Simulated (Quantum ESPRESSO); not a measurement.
# BaS (Fm-3m): a worked LO-TO splitting

Wanted: the LO mode of BaS (Fm-3m) from the TO mode and the field response.

Main program and level: Quantum ESPRESSO 7.5; DFT LDA, scalar-relativistic, plane waves, PseudoDojo norm-conserving pseudopotentials.

### Step 1. Set-up

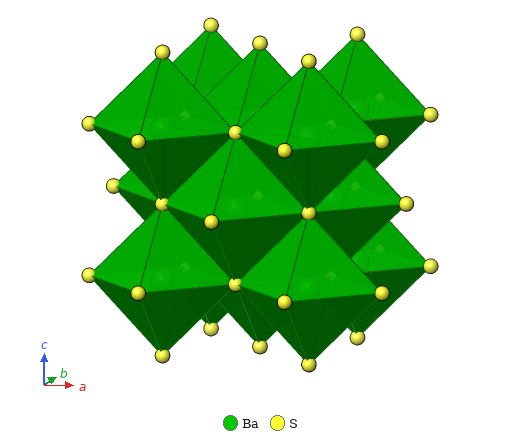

Start, viewed slightly off an axis; barium green, sulfur yellow. This picture shows the conventional cell, with its axes. Some periodic images of atoms are drawn too.

Coordinates:

```
CELL_PARAMETERS angstrom
0.00000 3.14263 3.14263
3.14263 0.00000 3.14263
3.14263 3.14263 0.00000
ATOMIC_POSITIONS crystal
Ba 0.00000 0.00000 0.00000
S 0.50000 0.50000 0.50000
```

This is the cell after its relaxation at this level of theory, not the database cell from which that began.

### Step 2. What the response run gave

A linear-response run on the relaxed cell, with the response to an electric field; only its zone-centre results are used. Cutoff 57 Ry, k mesh 6×6×6.

Output:

```text
[banners, grids, parts of the stress and lines that vanish by symmetry left out]
Program PHONON v.7.5
     Reading xml data from directory:

[...]
Exchange-correlation= PW
                           (   1   4   0   0   0   0   0)
[...]
kinetic-energy cut-off    =      57.0000  Ry
     charge density cut-off    =     228.0000  Ry
     convergence threshold     =      1.0E-18
[...]
Exchange-correlation= PW
                           (   1   4   0   0   0   0   0)
[...]
q = (   0.0000000   0.0000000   0.0000000 )
     49 Sym.Ops. (with q -> -q+G )
     G cutoff =  407.3715  (  24309 G-vectors)     FFT grid: ( 45, 45, 45)
     number of k points=    16
[...]
Mode symmetry, O_h (m-3m)  point group:
[...]
Dielectric constant
[...]
End of electric fields calculation
          Dielectric constant in cartesian axis
          (       5.260121919      -0.000000000      -0.000000000 )
          (      -0.000000000       5.260121919      -0.000000000 )
          (      -0.000000000      -0.000000000       5.260121919 )
          Effective charges (d Force / dE) in cartesian axis without acoustic sum rule applied (asr)
           atom    1  Ba    Mean Z*:        2.64529
      Ex  (        2.64529       -0.00000        0.00000 )
      Ey  (        0.00000        2.64529        0.00000 )
      Ez  (        0.00000        0.00000        2.64529 )
           atom    2  S     Mean Z*:       -2.65933
      Ex  (       -2.65933        0.00000        0.00000 )
      Ey  (        0.00000       -2.65933        0.00000 )
      Ez  (        0.00000        0.00000       -2.65933 )
          Effective charges Sum: Mean:       -0.01404
[...]
Effective charges (d Force / dE) in cartesian axis with asr applied:
           atom    1  Ba    Mean Z*:        2.65231
[...]
atom    2  S     Mean Z*:       -2.65231
[...]
Representation #   1 modes #   1   2   3
[...]
End of self-consistent calculation
     Convergence has been achieved
     Representation #   2 modes #   4   5   6
[...]
End of self-consistent calculation
     Convergence has been achieved
[...]
Dielectric constant in cartesian axis
          (       5.260121919      -0.000000000      -0.000000000 )
          (      -0.000000000       5.260121919      -0.000000000 )
          (      -0.000000000      -0.000000000       5.260121919 )
          Effective charges (d Force / dE) in cartesian axis without acoustic sum rule applied (asr)
           atom    1  Ba    Mean Z*:        2.64529
      Ex  (        2.64529       -0.00000        0.00000 )
      Ey  (        0.00000        2.64529        0.00000 )
      Ez  (        0.00000        0.00000        2.64529 )
           atom    2  S     Mean Z*:       -2.65933
      Ex  (       -2.65933        0.00000        0.00000 )
      Ey  (        0.00000       -2.65933        0.00000 )
      Ez  (        0.00000        0.00000       -2.65933 )
          Effective charges Sum: Mean:       -0.01404
[...]
Effective charges (d Force / dE) in cartesian axis with asr applied:
           atom    1  Ba    Mean Z*:        2.65231
[...]
atom    2  S     Mean Z*:       -2.65231
[...]
q = (    0.000000000   0.000000000   0.000000000 )
[...]
freq (    1) =       0.007164 [THz] =       0.238959 [cm-1]
     freq (    2) =       0.007164 [THz] =       0.238959 [cm-1]
     freq (    3) =       0.007164 [THz] =       0.238959 [cm-1]
     freq (    4) =       4.567649 [THz] =     152.360357 [cm-1]
     freq (    5) =       4.567649 [THz] =     152.360357 [cm-1]
     freq (    6) =       4.567649 [THz] =     152.360357 [cm-1]
[...]
Mode symmetry, O_h (m-3m)  point group:
     freq (   1-   3) =          0.2  [cm-1]   --> T_1u G_15  G_4- I
     freq (   4-   6) =        152.4  [cm-1]   --> T_1u G_15  G_4- I

   JOB DONE.
```

```csv
quantity,value
cell volume Ω (Å³),62.074
mass of Ba (u),137.327
mass of S (u),32.060
"Born charge of Ba, raw (e)",2.645
"Born charge of S, raw (e)",-2.659
ε∞,5.260
ω(TO) after the sum rule (cm⁻¹),152.4
```

### Step 3. The calculation

The charges must sum to zero over the cell; taking off their mean, -0.007 e, leaves Z* = 2.652 e on Ba. In the polar mode Ba moves against S, so the reduced mass is μ = 137.33 × 32.06 / 169.39 = 25.992 u.

A longitudinal wave builds up a field that adds to the restoring force: ω(LO)² = ω(TO)² + 4π Z*² / (μ Ω ε∞), in Hartree atomic units. With μ = 47380 electron masses and Ω = 418.90 bohr³ the second term is 8.4675e-07 Ha², or 40787 cm⁻² (1 Ha = 219474.6 cm⁻¹).

So ω(LO) = √(23214 + 40787) = 253.0 cm⁻¹, and by the Lyddane-Sachs-Teller relation ε₀ = ε∞ (ω(LO)/ω(TO))² = 14.50.

### Step 4. Check against the program

The analysis program adds the same non-analytic term to the full matrix, here for q along (1 0 0).

Output:

```text
[banner, memory and clock lines left out]
Program DYNMAT v.7.5

     Reading Dynamical Matrix from file g.dyn
     ...Force constants read
     ...epsilon and Z* read

     Polarizability (A^3 units)
     multiply by 0.413216 for Clausius-Mossotti correction
        21.043788   -0.000000   -0.000000
        -0.000000   21.043788   -0.000000
        -0.000000   -0.000000   21.043788

     IR activities are in (D/A)^2/amu units

# mode   [cm-1]    [THz]      IR
    1      0.00    0.0000    0.0000
    2      0.00    0.0000    0.0000
    3      0.00    0.0000    0.0000
    4    152.36    4.5677    6.2442
    5    152.36    4.5677    6.2442
    6    252.99    7.5843    6.2442
```

ε₀ comes from the program's run without a direction of q.

```csv
quantity,by hand,program
ω(LO) (cm⁻¹),253.0,253.0
ε₀,14.50,14.50
```

### Step 5. Outcome

```
TO mode                    : 152.4 cm⁻¹
LO mode                    : 253.0 cm⁻¹
static dielectric constant : 14.50
```

The LO mode of BaS (Fm-3m) lies at 253 cm⁻¹, 101 cm⁻¹ above the TO mode; the formula meets the program within 0.1 cm⁻¹, as it must for a cubic crystal with one polar mode. ω(LO)² − ω(TO)² goes with Z*²/ε∞: an error of 5 % in ε∞ would move the LO mode by 3.9 cm⁻¹, and semilocal functionals tend to overestimate ε∞. These are harmonic values at zero temperature, at the volume of this functional, for the structure held cubic; stability elsewhere in the zone is no part of this calculation.

Wall times in the study that this comes from, which may hold more runs than are used here (LDA, BaS, 2 atoms, k-mesh 6×6×6, cutoff 57 Ry), on shared hosts:

| program | run | hardware | runs | wall time |
| --- | --- | --- | --- | --- |
| Quantum ESPRESSO's pw.x | SCF | 4 MPI ranks of Arm Neoverse V1 | 1 | 5 s |
| Quantum ESPRESSO's ph.x | phonons by linear response | 4 MPI ranks of Arm Neoverse V1 | 1 | 72 s |
| Quantum ESPRESSO's dynmat.x | zone-centre modes, IR and Raman | 1 thread of Arm Neoverse V1 | 2 | 0.46 to 0.47 s each |

Each time is that of one step. Some steps read the files of earlier runs, which need not all be listed here.

[Host names and launcher messages were left out of these logs when they were recorded.]

[Logs are printed without paths, hosts, clocks, repeated set-up lines and the standing remarks that a program may print on its own settings, such as how far it seeks lower states.]

[Hosts, paths, dates, database ids (printed as entryN), source tags and the programs' standing remarks are cut or masked in the printed files.]
